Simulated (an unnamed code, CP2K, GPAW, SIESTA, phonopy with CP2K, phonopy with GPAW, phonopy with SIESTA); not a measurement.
# CdS (Hawleyite): phonons from several programs

Aim: the phonons of CdS (Hawleyite) from the forces of several programs and bases.

Program: the unnamed code. Level of theory: DFT PBE, scalar-relativistic, plane waves, PAW (first level). Results are calculated unless marked as measured.

**1. The structure**

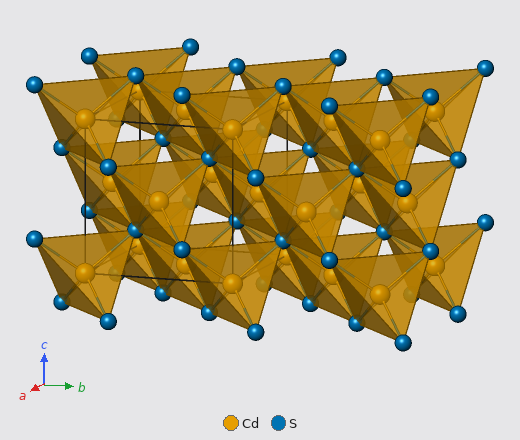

Start, viewed slightly off an axis; cadmium orange, sulfur blue. 1×2×1 cells are drawn. This picture shows the conventional cell, with its axes. Some periodic images of atoms are drawn too.

**2. A first look**

A cheap run with smearing and empty bands tells whether the crystal has a gap, which sets the smearing width and the k meshes later on.

The input, input.yaml:

```yaml
crystal:
  lattice:
    - [-2.9165, 0.0, 2.9165]
    - [0.0, 2.9165, 2.9165]
    - [-2.9165, 2.9165, 0.0]
  atoms:
    - { symbol: Cd, position: [0.0, 0.0, 0.0] }
    - { symbol: S, position: [0.25, 0.25, 0.25] }
kpoints:
  mp_grid: { grid: [6, 6, 6] }
hamiltonian:
  xc: pbe
scf:
  occupations: { method: gaussian, width: 0.1 }
output:
  forces: true
  stress: true
  eigenvalues: true
```

On the command line:

```bash
$ dft run input.yaml --threads 4 --pin off --max-ram 17408MiB --backend cpu --events-out ev --progress --plain --runs-dir out
```

Numbers of over 12 decimals in the logs are rounded to 6 here.

Output:

```text
Engine: dft, aarch64-unknown-linux-gnu
Pseudopotentials: kind: paw
Pseudopotential: Cd, paw, valence charge 20, recommended cutoff 420 eV (normal), Cd.paw
Pseudopotential: S, paw, valence charge 6, recommended cutoff 420 eV (normal), S.paw
Functional definition: PBE
  parameter kappa = 0.804
  parameter beta = 0.066725
  exchange = pbe_x(kappa = kappa, mu = beta*pi^2/3)
  correlation = pbe_c(beta = beta)
Crystal: 2 atoms, lattice volume = 49.615 Å³
Basis set: ecut = 420 eV, 941 PW (Γ), exchange–correlation on 60×60×60 points (8 copies of the dense FFT grid, shifted against one another)
Bands: 17, of which v1, the nominal top of the filled ones, is band 13 counted from 1 (12 counted from 0)
Symmetry: 24 space group operations
Space group: F-43m (ITA 216), of the structure as read, at distance tolerance 3.7e-5 Å
k-points: 16 of 216 (time reversal used)
[...]
E_aug_tail   = 0.000016  (compensation charges beyond the density's cutoff)
  E_ewald      = -2704.981299
  E_smearing   = -0.000000  (= −TS)
  E_closure    = -0.000000  (closes the sum)
  Σ components = -9157.805673   (vs F -9157.805673, Δ=0.00e0)
--- Forces (eV/Å), atoms counted from 1 ---
  atom   1  Cd    -0.00000000    -0.00000000     0.00000000
  atom   2  S      0.00000000     0.00000000     0.00000000
  max |Σ_I F_I| component: 6.94e-17 eV/Å
--- Stress (GPa, compression-positive) ---
        2.855886      -0.000000       0.000000
       -0.000000       2.855886       0.000000
        0.000000       0.000000       2.855886
  P = ⅓ Tr σ = 2.8559 GPa (28.559 kbar)
--- Band table (eV; the first three rows and the last of 16) ---
  k-point 0: bands = [... 9 lower, -0.3308, 6.9122, 6.9122, 6.9122, 8.0566, 13.4366, 13.4366, 13.4366]
  k-point 1: bands = [... 9 lower, -0.3316, 5.4057, 6.7076, 6.7076, 9.2186, 13.0972, 13.7518, 13.7518]
  k-point 2: bands = [... 9 lower, -0.3142, 3.5117, 6.3348, 6.3348, 9.8883, 13.6226, 13.9797, 13.9797]
  k-point 15: bands = [... 9 lower, 0.2559, 3.0016, 4.7407, 4.8030, 11.6360, 12.0129, 15.0823, 15.2796]
[key lines of the parts left out:]
SCF converged after 6 iterations
Free energy (F): -9157.805673 eV
Fermi energy:    7.489160 eV
```

It took 1 s on 4 threads of Arm Neoverse V1, shared host; peak memory 0.3 GiB; 1.9 s of CPU time.

Numbers from this step:

| Item | Value |
| --- | --- |
| pressure | 2.856 GPa |
| gap on the k-mesh | 1.144 eV |
| volume per atom | 24.81 Å³ |

A gap of 1.1 eV opens on this mesh, so the crystal is taken as an insulator; the start stands at 2.9 GPa.

**3. Relaxation**

Harmonic phonons need atoms free of forces, and the cell at zero pressure is wanted, so the reference level first brings cell and atoms to rest.

input.yaml, the sections that differ from step 2:

```yaml
kpoints:
  mp_grid: { grid: [8, 8, 8] }
scf:
  occupations: { method: gaussian, width: 0.02 }
output:
  forces: true
  stress: true
  eigenvalues: true
  write_density: true
  write_potential: true
  elf: true
  volumetric_format: npy
relax:
  adjacent_minimum: "off"
  f_tol: 0.005
  max_steps: 80
  cell: { stress_tol: 0.05 }
# crystal, hamiltonian: as in step 2
```

Output:

```text
[...]
Crystal: 2 atoms, lattice volume = 49.615 Å³
Basis set: ecut = 420 eV, 941 PW (Γ), exchange–correlation on 60×60×60 points (8 copies of the dense FFT grid, shifted against one another)
Bands: 17, of which v1, the nominal top of the filled ones, is band 13 counted from 1 (12 counted from 0)
Symmetry: 24 space group operations
[...]
k-points: 29 of 512 (time reversal used)
[...]
SCF iter   1: F=—  HF=-9157.807107 eV  |F-HF|=—  |Δ(HF+E_count)|=         —  Δρ=5.90e-4  dr2=2.14e-4  ethr=1.77e-3  ⟨swp⟩=5.8  Hψ=2525  notcnv=0
[...]
SCF iter   6: F=-9157.807818 eV  HF=-9157.807818 eV  |F-HF|=2.59e-9  |Δ(HF+E_count)|=   5.67e-8  Δρ=2.88e-6  dr2=2.89e-9  ethr=1.27e-10  ⟨swp⟩=5.2  Hψ=2738  notcnv=0
SCF 1 converged in 6 iterations: F = -9157.807818 eV  dr2 = 2.89e-9
[...]
relax step   1: F+E_penalty+E_count = -9157.80781762 eV  Δ(F+E_penalty+E_count) = +0.000e0 eV  max|allowed force component| = 2.776e-17 eV/Å  Δτ_max = 0.0000 Å  P = +2.848 GPa  Ω = 49.615 Å³  (6 SCF iters, dr2 threshold 1.00e-7 eV, accepted)
[...]
relax step   2: F+E_penalty+E_count = -9157.82793438 eV  Δ(F+E_penalty+E_count) = -2.012e-2 eV  max|allowed force component| = 5.320e-17 eV/Å  Δτ_max = 0.0000 Å  P = +0.141 GPa  Ω = 51.912 Å³  energy of the carried Pulay correction = -5.115e-4 eV  (5 SCF iters, dr2 threshold 2.00e-7 eV, accepted)
[...]
relax step   4: F+E_penalty+E_count = -9157.82847030 eV  Δ(F+E_penalty+E_count) = -5.027e-4 eV  max|allowed force component| = 4.973e-17 eV/Å  Δτ_max = 0.0000 Å  P = +0.006 GPa  Ω = 52.038 Å³  stress off target by 6.30e-3 GPa  SCF on the basis re-selected at this cell (its energy is not comparable with the rows above)  (6 SCF iters)
basis re-selected at this cell: Δ(F+E_penalty+E_count) = -5.027e-4 eV, ΔP = -0.006 GPa vs the last step (what re-selecting the basis moved, of the pressure what is left beyond the Pulay correction that the steps carried, after the strain that the cell walked since its last selection, with what the two solves' SCF thresholds leave and, on support functions, any second-order correction that the steps lacked; it is no m [...]
SCF converged after 6 iterations
Free energy (F): -9157.828470 eV
[...]
Internal energy: -9157.828470 eV  (E = F + TS)
E sigma→0 (E₀):  -9157.828470 eV
Fermi energy:    6.775939 eV
[...]
--- Stress (GPa, compression-positive) ---
        0.006298       0.000000       0.000000
        0.000000       0.006298      -0.000000
        0.000000      -0.000000       0.006298
  P = ⅓ Tr σ = 0.0063 GPa (0.063 kbar)
--- Band table (eV; the first three rows and the last of 29) ---
  k-point 0: bands = [... 9 lower, -0.8898, 6.2549, 6.2549, 6.2549, 7.2966, 12.7865, 12.7865, 12.7865]
  k-point 1: bands = [... 9 lower, -0.8906, 5.2626, 6.1442, 6.1442, 8.1293, 12.5144, 12.9722, 12.9722]
  k-point 2: bands = [... 9 lower, -0.8858, 3.8771, 5.8940, 5.8940, 8.9297, 12.4743, 13.2632, 13.2632]
  k-point 28: bands = [... 9 lower, -0.3339, 2.5808, 4.1965, 4.2344, 11.4729, 11.6911, 13.3830, 14.2913]
--- Relaxed structure (3 steps of the walk, 3 accepted, 1 SCFs on fresh bases) ---
  F+E_penalty+E_count = -9157.82847030 eV   max|allowed force component| = 4.973e-17 eV/Å   (the final SCF, on the basis selected at the relaxed cell)
  cell:  # Å, volume = 52.0377 Å³
    - [-2.963211, 0, 2.963211]
    - [0, 2.963211, 2.963211]
    - [-2.963211, 2.963211, 0]
  atoms:
    - { symbol: Cd, position: [0, 0, 0] }
    - { symbol: S, position: [0.25, 0.25, 0.25] }
```

It took 2.9 s on 4 threads; peak memory 0.36 GiB; 10 s of CPU time.

Relaxation path:

```csv
step,energy less that of the first step (eV),largest force component (eV/Å),pressure (GPa),volume (Å³)
1,0.0000,0.0000,2.85,49.62
2,-0.0201,0.0000,0.14,51.91
3,-0.0202,0.0000,0.01,52.04
4*,-0.0207,0.0000,0.01,52.04
```

Relaxation steps marked * repeat the geometry before them on a plane-wave basis chosen anew for their cell, so energy and pressure can jump there.

The run keeps the 24 symmetry operations that it works with, so distortions that break them were not tested.

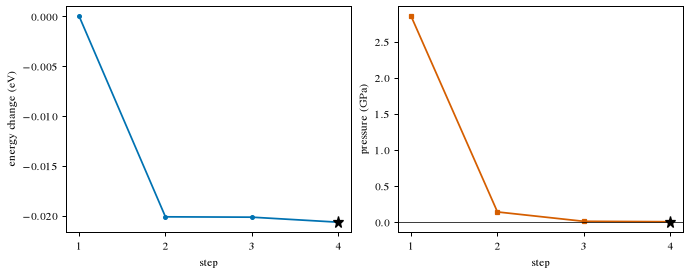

Energy and pressure along the relaxation. Stars mark steps on a basis chosen anew.

```csv
"conventional cell, symmetrised",before,after,change
a (Å),5.833,5.926,+1.6 %
b (Å),5.833,5.926,+1.6 %
c (Å),5.833,5.926,+1.6 %
volume (Å³/atom),24.81,26.02,+4.9 %
```

Final coordinates:

```xyz
2
Lattice="-2.9632 0.0000 2.9632 0.0000 2.9632 2.9632 -2.9632 2.9632 0.0000" Properties=species:S:1:pos:R:3 pbc="T T T"
Cd    0.0000    0.0000    0.0000
S    -1.4816    1.4816    1.4816
```

Numbers from this step:

| Property | Result |
| --- | --- |
| pressure | 0.006298 GPa |
| gap on the k-mesh | 1.042 eV |
| volume per atom | 26.02 Å³ |

**4. Tight relaxation**

Linear response wants forces and stress near zero, so the relaxation is tightened. Mesh or smearing change with it, which can move the cell a little.

The input, input.yaml:

```yaml
crystal:
  lattice:
    - [-2.9632113901, 0.0, 2.9632113901]
    - [0.0, 2.9632113901, 2.9632113901]
    - [-2.9632113901, 2.9632113901, 0.0]
  atoms:
    - { symbol: Cd, position: [0.0, 0.0, 0.0] }
    - { symbol: S, position: [0.25, 0.25, 0.25] }
kpoints:
  mp_grid: { grid: [8, 8, 8] }
hamiltonian:
  xc: pbe
scf:
  occupations: { method: fixed }
output:
  forces: true
  stress: true
  eigenvalues: true
relax:
  adjacent_minimum: "off"
  f_tol: 0.001
  max_steps: 60
  cell: { stress_tol: 0.01 }
```

Output:

```text
[...]
Crystal: 2 atoms, lattice volume = 52.038 Å³
Basis set: ecut = 420 eV, 965 PW (Γ), exchange–correlation on 60×60×60 points (8 copies of the dense FFT grid, shifted against one another)
Bands: 17, of which v1, the nominal top of the filled ones, is band 13 counted from 1 (12 counted from 0)
Symmetry: 24 space group operations
[...]
k-points: 29 of 512 (time reversal used)
[...]
SCF iter   1: F=—  HF=-9157.827784 eV  |F-HF|=—  |Δ(HF+E_count)|=         —  Δρ=6.00e-4  dr2=3.08e-4  ethr=1.77e-3  ⟨swp⟩=4.9  Hψ=2112  notcnv=0  defer=55
[...]
SCF iter   6: F=-9157.828470 eV  HF=-9157.828470 eV  |F-HF|=1.48e-9  |Δ(HF+E_count)|=   5.88e-8  Δρ=2.12e-6  dr2=1.87e-9  ethr=6.24e-11  ⟨swp⟩=5.1  Hψ=2339  notcnv=0
SCF 1 converged in 6 iterations: F = -9157.828470 eV  dr2 = 1.87e-9
[...]
relax step   1: F+E_penalty+E_count = -9157.82847030 eV  Δ(F+E_penalty+E_count) = +0.000e0 eV  max|allowed force component| = 5.262e-17 eV/Å  Δτ_max = 0.0000 Å  P = +0.006 GPa  Ω = 52.038 Å³  (6 SCF iters, dr2 threshold 1.00e-7 eV, accepted)
[...]
eigensolver tolerance schedule: the retry pair's looser diagonalisation over-reported the residual by 18241.14 of it (diagonalisation noise at 1.93 of the residual, at the tolerance the schedule requests for it); recorded, not acted on — ethr = c·dr2/N_el stays at c = 1.0e-1
[...]
SCF 2 converged in 5 iterations: F = -9157.828470 eV  dr2 = 3.55e-13
relax step   2: F+E_penalty+E_count = -9157.82847030 eV  Δ(F+E_penalty+E_count) = -8.240e-10 eV  max|allowed force component| = 6.072e-17 eV/Å  Δτ_max = 0.0000 Å  P = +0.006 GPa  Ω = 52.038 Å³  stress off target by 6.30e-3 GPa  SCF on the basis re-selected at this cell (its energy is not comparable with the rows above)  (5 SCF iters)
[...]
SCF converged after 5 iterations
Free energy (F): -9157.828470 eV
[...]
Internal energy: -9157.828470 eV  (E = F + TS)
E sigma→0 (E₀):  -9157.828470 eV
Fermi energy:    6.254899 eV
[...]
--- Stress (GPa, compression-positive) ---
        0.006298      -0.000000       0.000000
       -0.000000       0.006298      -0.000000
        0.000000       0.000000       0.006298
  P = ⅓ Tr σ = 0.0063 GPa (0.063 kbar)
--- Band table (eV; the first three rows and the last of 29) ---
  k-point 0: bands = [... 9 lower, -0.8898, 6.2549, 6.2549, 6.2549, 7.2966, 12.7865, 12.7865, 12.7865]
  k-point 1: bands = [... 9 lower, -0.8906, 5.2626, 6.1442, 6.1442, 8.1293, 12.5144, 12.9722, 12.9722]
  k-point 2: bands = [... 9 lower, -0.8858, 3.8771, 5.8940, 5.8940, 8.9297, 12.4743, 13.2632, 13.2632]
  k-point 28: bands = [... 9 lower, -0.3339, 2.5808, 4.1965, 4.2344, 11.4729, 11.6911, 13.3830, 14.2913]
--- Relaxed structure (1 steps of the walk, 1 accepted, 1 SCFs on fresh bases) ---
[...]
cell:  # Å, volume = 52.0377 Å³
    - [-2.9632113901, 0.0, 2.9632113901]
    - [0.0, 2.9632113901, 2.9632113901]
    - [-2.9632113901, 2.9632113901, 0.0]
  atoms:
    - { symbol: Cd, position: [0.0, 0.0, 0.0] }
    - { symbol: S, position: [0.250000, 0.250000, 0.250000] }
```

Run time: 2.1 s. Hardware: 4 threads; peak memory 0.35 GiB; 5.8 s of CPU time.

Little changed from the start: no atom moved by 0.005 Å and no cell edge by 0.1 %.

The pressure is down to 0.006 GPa, small enough for phonons.

[end of part 1 of 2]

[Host names and launcher messages were left out of these logs when they were recorded.]

[Logs are printed without paths, hosts, clocks, repeated set-up lines and the standing remarks that a program may print on its own settings, such as how far it seeks lower states.]

[Hosts, paths, dates, database ids (printed as entryN), source tags and the programs' standing remarks are cut or masked in the printed files.]
